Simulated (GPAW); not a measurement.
# Momentum dependence of losses in CdSe

Cadmoselite (CdSe), space group P6₃mc (No. 186), with a = 4.300 Å and c = 7.020 Å. GPAW computed the loss function with PBE in the random-phase approximation, with local fields, on 9 × 9 × 4 k-points and with Lorentzian lines of 0.30 eV full width. Each curve belongs to one momentum that the fast electron hands over, and is widened by a Gaussian of 0.8 eV, much as a spectrometer would do.

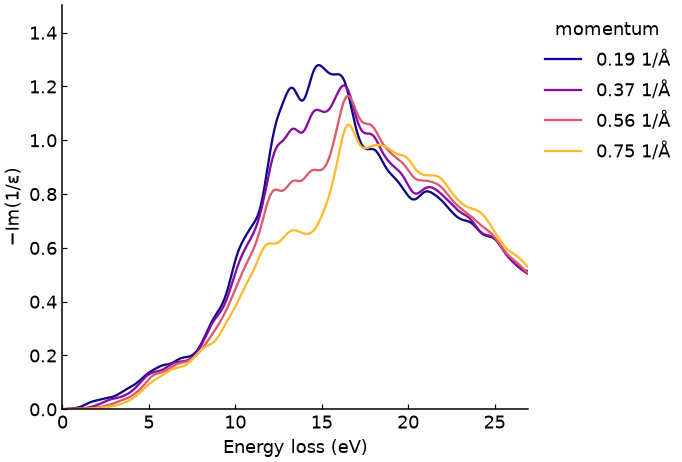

| momentum (1/Å) | highest point (eV) | its height |
| --- | --- | --- |
| 0.19 | 14.9 | 1.28 |
| 0.37 | 16.3 | 1.20 |
| 0.56 | 16.5 | 1.16 |
| 0.75 | 16.6 | 1.06 |

The highest point moves up with momentum, from 14.9 to 16.6 eV. Such a step can come from weight that passes from one maximum to another, rather than from one excitation that shifts. The momentum lies across the main axis.

Small ripples in the curves can come from the mesh.

Measured cost of this study's runs, whether or not they are used above (GPAW, PBE, CdSe, 4 atoms, cutoff 500 eV), all on 1 thread of Intel Xeon Platinum 8375C at 2.90GHz (Ice Lake), shared host:

| run | k-mesh | local-field cutoff | wall time |
| --- | --- | --- | --- |
| SCF | 6×6×3 | – | 15 s |
| states at fixed density | 9×9×4 | – | 4.1 min |
| loss spectrum | 9×9×4 | 50 eV | 3.4 min |

Each time is that of one step. Some steps read the files of earlier runs, which need not all be listed here.
